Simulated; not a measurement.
**Single-point calculation, with input and output: AgAu**

AgAu (2 atoms in the cell), computed with DFT, r2SCAN, plane waves, PAW, no spin polarisation.

The structure derives from a Materials Project entry. Figures and captions count atoms from 1; the log counts them from 0 in places.

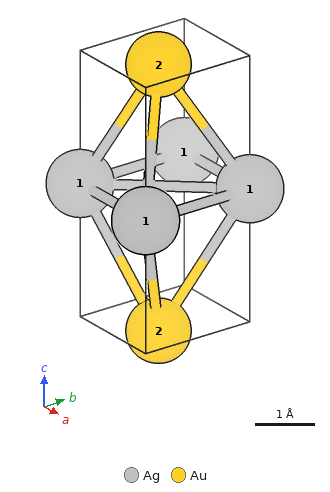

Fig. 1: The input geometry (ball-and-stick view of the cell of the calculation, seen slightly off an axis; atoms are numbered from 1 in the order of the input). An atom can appear more than once, as a periodic image. Near neighbours in the periodic cell (some may lie outside the picture): Ag has 6 Ag at 2.94 Å and 6 Au at 2.90 Å; Au has 6 Ag at 2.90 Å and 6 Au at 2.94 Å.

**Input**
```yaml
crystal:
  lattice:
    - [2.935165582524, 2.886766496507e-11, 0.0]
    - [-1.467582791287, 2.541927958765, 0.0]
    - [0.0, 0.0, 4.6969034292]
  atoms:
    - { symbol: Ag, position: [-2.775557561563e-17, 0.0, 0.5] }
    - { symbol: Au, position: [0.6666666666667, 0.3333333333333, 0.0] }
basis:
  ecutwfc: 500
  ecutrho_ratio: 4
kpoints:
  mp_grid: { grid: [14, 14, 8] }
hamiltonian:
  xc: r2scan
scf:
  occupations: { method: tetrahedron }
  convergence: { dr2_threshold: 1.0e-06 }
output:
  forces: true
  stress: true
```

Launch command:
```bash
dft run input.yaml --threads 4 --pin off --max-ram 9216MiB --backend cpu --events-out ev --progress --plain --runs-dir out
```

**The program's output**
```
Warning: output.forces, output.stress, relax.cell or npt_langevin: where a Kohn–Sham band that disperses or a degenerate level is filled in part under the method tetrahedron, the forces or the stress that this run publishes need not agree with its energy (scf.occupations.method in the input reference, under Limitations); prefer a smearing scheme for the forces or the stress
Warning: scf.convergence.dr2_threshold = 1e-6 eV is looser than this run's default, which is 1e-7 eV or tighter. The error in the forces grows as the threshold's square root, so leave the key out unless less accurate forces are enough
Warning: output.stress: scf.convergence.dr2_threshold = 1e-6 eV is looser than the 2e-10 eV advised for a printed stress (1e-10 eV for each atom of the cell: 2). What an SCF threshold leaves in a stress goes as its square root, and in the free energy as the threshold itself, and one threshold admits the most on a small cell: of the crystals measured, under no hybrid functional and no lock of the moments, on runs that ended without the residual-converged pass, on stresses that held no estimate of that error, the worst erred by over 100 MPa in a component at 1e-7 eV an atom and by under 5 at 1e-10. Set scf.convergence.dr2_threshold to 2e-10 eV or tighter. The threshold is an SCF's pass mark: one that does not reach it within its budget of iterations ends unconverged, or closes short of it on a stop that the run arms, and scf.convergence.dr2_threshold's page says what that costs each kind of run
Engine: dft, aarch64-unknown-linux-gnu
Pseudopotentials: kind: paw
Pseudopotential: Ag, paw, valence charge 19, recommended cutoff 500 eV (meta_gga), Ag.paw
Pseudopotential: Au, paw, valence charge 19, recommended cutoff 500 eV (meta_gga), Au.paw
Functional definition: r2SCAN
  parameter k0 = 0.174
  parameter k1 = 0.065
  parameter a1 = 4.9479
  exchange = r2scan_x(k0 = k0, k1 = k1, a1 = a1)
  correlation = r2scan_c
Crystal: 2 atoms, lattice volume = 35.044 Å³
Basis set: ecut = 500 eV, 905 PW (Γ), exchange–correlation on 96×96×144 points (64 copies of the dense FFT grid, shifted against one another)
Bands: 23, of which v1, the nominal top of the filled ones, is band 19 counted from 1 (18 counted from 0)
Symmetry: 12 space group operations
Space group: P-6m2 (ITA 187), of the structure as read, at distance tolerance 3.3e-5 Å
k-points: 120 of 1568 (time reversal used)
Non-local potential: Ag, projectors of the file, l = 0: 3, l = 1: 2, l = 2: 2, l = 3: 1
Non-local potential: Au, projectors of the file, l = 0: 3, l = 1: 2, l = 2: 2, l = 3: 1
PAW form: soft (Blöchl's): semilocal exchange-correlation on the pseudo side does not see the compensation charge
PAW frozen core: Ag, regenerated for the run's functional (the file was generated under x = pbe(κ = 0.804, μ = 0.2195149727645171), c = pbe(β = 0.06672455060314922))
PAW frozen core: Au, regenerated for the run's functional (the file was generated under x = pbe(κ = 0.804, μ = 0.2195149727645171), c = pbe(β = 0.06672455060314922))
PAW one-centre angular grid: Ag, 590 points (default); XC on 160 Gauss nodes
PAW one-centre angular grid: Au, 590 points (default); XC on 160 Gauss nodes
Initial density: superposition of atomic densities (neutral atoms: chi_scale 0, normalization atom), corrected by the library's trained network
Initial wavefunctions: pseudopotential atomic-orbital guess
Functional: x = r2scan, c = r2scan; τ floored in thin density (d = 2e-4 eV/Å³)
SCF iter   1: F=—  HF=-20767.561047 eV  |F-HF|=—  |Δ(HF+E_count)|=         —  Δρ=1.42e-2  dr2=8.06e-2  dr2_τ=5.42e-3  ethr=1.77e-3  ⟨swp⟩=5.0  Hψ=10889  notcnv=0
preconditioner: auto → Kerker (q_TF=auto, 2.765 Å⁻¹)  [metal: no gap  n_scr=10 (ndim 8)  ℏωp=29.4 eV  f_vac=0.000]
SCF iter   2: F=—  HF=-20767.546178 eV  |F-HF|=—  |Δ(HF+E_count)|=   1.49e-2  Δρ=6.09e-3  dr2=1.42e-2  dr2_τ=1.91e-3  ethr=2.12e-4  ⟨swp⟩=2.2  Hψ=4411  notcnv=0  defer=8
SCF iter   3: F=—  HF=-20767.546244 eV  |F-HF|=—  |Δ(HF+E_count)|=   6.54e-5  Δρ=2.24e-3  dr2=1.99e-3  dr2_τ=7.48e-5  ethr=3.73e-5  ⟨swp⟩=2.6  Hψ=4302  notcnv=0  defer=8
SCF iter   4: F=—  HF=-20767.546464 eV  |F-HF|=—  |Δ(HF+E_count)|=   2.20e-4  Δρ=7.26e-4  dr2=2.27e-4  dr2_τ=9.55e-6  ethr=5.23e-6  ⟨swp⟩=2.3  Hψ=5554  notcnv=0  defer=8
SCF iter   5: F=—  HF=-20767.546528 eV  |F-HF|=—  |Δ(HF+E_count)|=   6.42e-5  Δρ=2.87e-4  dr2=5.31e-5  dr2_τ=2.08e-6  ethr=5.98e-7  ⟨swp⟩=2.2  Hψ=4531  notcnv=0  defer=8
SCF iter   6: F=—  HF=-20767.546578 eV  |F-HF|=—  |Δ(HF+E_count)|=   4.95e-5  Δρ=1.40e-4  dr2=7.67e-6  dr2_τ=3.69e-7  ethr=1.40e-7  ⟨swp⟩=2.8  Hψ=4714  notcnv=0  defer=8
SCF iter   7: F=-20767.546577 eV  HF=-20767.546577 eV  |F-HF|=2.69e-8  |Δ(HF+E_count)|=   1.01e-6  Δρ=3.43e-5  dr2=4.83e-7  dr2_τ=2.35e-8  ethr=2.63e-9  ⟨swp⟩=3.1  Hψ=11836  notcnv=0
SCF 1 converged in 7 iterations: F = -20767.546577 eV  dr2 = 4.83e-7
  greatest PAW one-centre occupation: 1.003 electrons in one spin orbital (limit 2), on the Au atom at site 1 (counted from 0), in its partial waves of l = 0
```

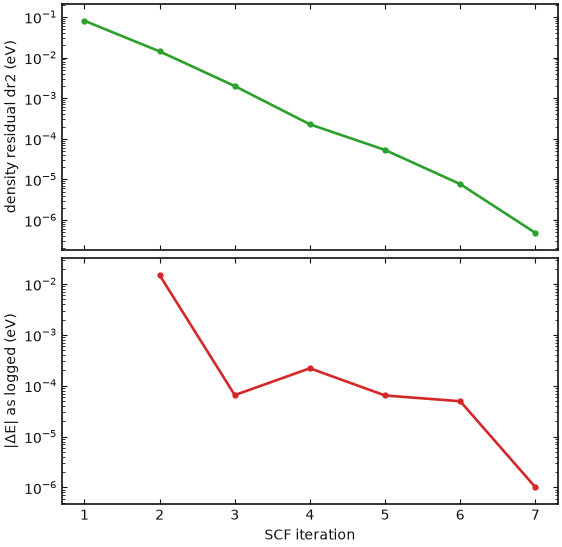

Fig. 2: Convergence of the self-consistent field: density residual dr2 and size of the energy change against the SCF iteration. The residual falls at every step.

```
SCF converged after 7 iterations
Stability not checked: this state was not tested for a lower state beside it, because cold or Methfessel-Paxton smearing, or corrected tetrahedra, fill the levels in a way that the test cannot read (fill_not_monotonic; see scf.lower_state_search)
Free energy (F): -20767.546577 eV
Harris-Foulkes:  -20767.546577 eV  (|F-HF|=2.69e-8)
Internal energy: -20767.546577 eV  (E = F + TS)
E sigma→0 (E₀):  -20767.546577 eV
Fermi energy:    18.264950 eV
--- Per-component energies (eV) ---
  E_band       = -502.351062
  E_kinetic    = 1133.217357
  E_local      = -3993.986110  (includes V_loc(G=0)·N_el)
  E_nonlocal   = 157.252373
  E_hartree    = 1766.821937
  E_xc         = -396.361074
  E_vxc        = -569.369910  (∫ρ·V_xc dr)
  E_paw        = -13653.815677  (= ΣΔE_a)
  E_vpaw       = -803.004264  (= ΣTr[D̂ρ^β])
  E_aug_tail   = 0.000758  (compensation charges beyond the density's cutoff)
  E_vtau       = 39.848402  (kinetic-family band-sum trace: ∫τ·v_τ [+ j·A + Jᵃ·Aᵃ] dr)
  E_ewald      = -5779.990508
  E_core_change = -0.685634  (= ΣΔE_core)
  E_smearing   = 0.000000  (= −TS)
  E_closure    = -0.000000  (closes the sum)
  Σ components = -20767.546577   (vs F -20767.546577, Δ=0.00e0)
--- Forces (eV/Å), atoms counted from 1 ---
  atom   1  Ag    -0.00000000     0.00000000     0.00000000
  atom   2  Au     0.00000000     0.00000000     0.00000000
  max |Σ_I F_I| component: 4.63e-18 eV/Å
--- Stress (GPa, compression-positive) ---
       -1.532168      -0.000000       0.000000
       -0.000000      -1.532168      -0.000000
        0.000000      -0.000000       0.782288
  P = ⅓ Tr σ = -0.7607 GPa (-7.607 kbar)
--- Band table (eV; the first three rows and the last of 120) ---
  k-point 0: bands = ["-89.3256", "-76.3081", "-40.2225", "-40.1060", "-40.1060", "-38.9132", "-38.8842", "-38.8842", "9.3021", "11.4636", "13.3279", "13.3279", "13.3937", "13.7977", "13.7977", "13.9419", "13.9419", "15.4359", "15.4359", "17.9499", "21.8742", "33.5948", "35.9324"]
  k-point 1: bands = ["-89.3256", "-76.3081", "-40.2216", "-40.1060", "-40.1060", "-38.9143", "-38.8842", "-38.8842", "9.4215", "11.5017", "13.2890", "13.2890", "13.3597", "13.7039", "13.7039", "14.0914", "14.0914", "15.4270", "15.4270", "17.0896", "22.9630", "33.4407", "35.4978"]
  k-point 2: bands = ["-89.3256", "-76.3081", "-40.2193", "-40.1059", "-40.1059", "-38.9170", "-38.8843", "-38.8843", "9.7506", "11.6064", "13.2276", "13.2276", "13.2825", "13.5705", "13.5705", "14.3432", "14.3432", "15.3886", "15.3886", "15.6280", "25.1164", "33.1194", "34.7346"]
  k-point 119: bands = ["-89.3181", "-76.2976", "-40.2215", "-40.1991", "-40.1990", "-38.9657", "-38.9502", "-38.9041", "12.1674", "12.3127", "12.8492", "12.8758", "13.4034", "13.5737", "14.1137", "14.3198", "15.1829", "15.5804", "21.7585", "21.8612", "22.6192", "24.1858", "25.0326"]
```

**Summary**

| quantity | value |
| --- | --- |
| outcome | converged |
| space group (tolerance 0.01 Å) | P-6m2 (187) |
| electrons treated | 38 |
| free energy | −20767.5466 eV |
| Fermi energy | 18.265 eV |
| pressure | −0.76 GPa |
| largest force (length of the vector) | under 0.001 eV/Å |
| hardware | 4 threads of Arm Neoverse V2, 24 GiB of memory available, shared host |
| wall time | 4.3 s (CPU time 16 s) |
| peak memory | 0.52 GiB |

**Notes**

Settings chosen away from the usual ones: scf.convergence.dr2_threshold = 1e-06, scf.occupations.width = null, scf.occupations.method = "tetrahedron". Warnings of the run: the SCF threshold is loose for the printed forces; the SCF threshold is looser than advised for the printed stress; forces and stress from tetrahedron occupations may miss the slope of the energy. Spin–orbit coupling is left out, which matters for Au.
